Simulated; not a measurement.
# Neighbours in LiB, shell by shell

LiB, hexagonal, space group P6₃/mmc (No. 194), with a = 3.987 Å and c = 3.107 Å. The picture shows the structure after relaxing cell and atoms with PBEsol.

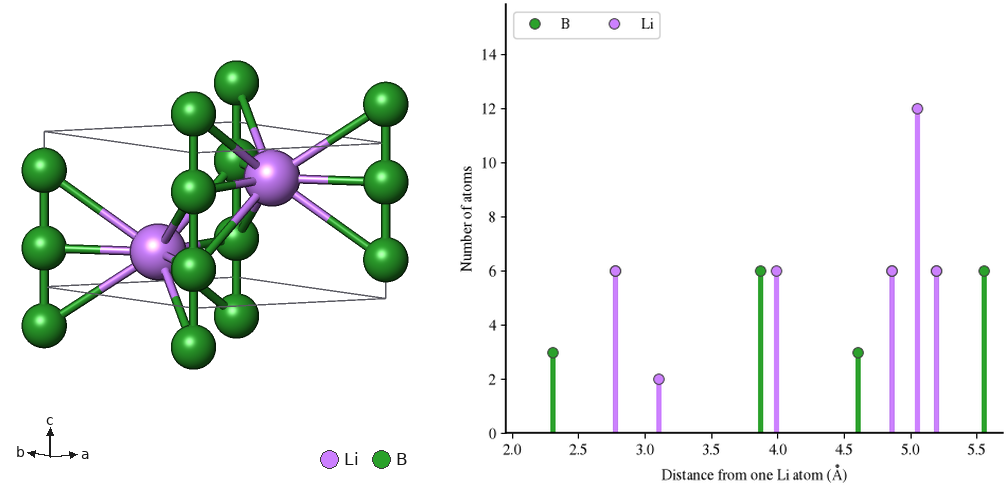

Counting outward from one Li, the atoms come in shells: 3 B at 2.30 Å, 6 B at 2.78 Å, 6 Li at 2.78 Å and 2 Li at 3.11 Å. These are the distances at which a pair distribution function of the crystal peaks. The nearest other Li atoms lie 2.78 Å away, 1.21 times as far as the first shell.

| distance (Å) | element | atoms |
| --- | --- | --- |
| 2.302 | B | 3 |
| 2.777 | B | 6 |
| 2.777 | Li | 6 |
| 3.107 | Li | 2 |
| 3.866 | B | 6 |
| 3.987 | Li | 6 |
| 4.604 | B | 3 |
| 4.859 | B | 6 |
| 4.859 | Li | 6 |
| 5.054 | Li | 12 |
| 5.197 | B | 6 |
| 5.197 | Li | 6 |
| 5.554 | B | 6 |

The run says nothing on whether this crystal structure is the stable one.

Measured cost: 3.5 s on 4 threads of AMD EPYC 9R14 (Zen 4), shared host (cell relaxation, PBEsol, LiB, 4 atoms, k-mesh 11×11×12, cutoff 420 eV).
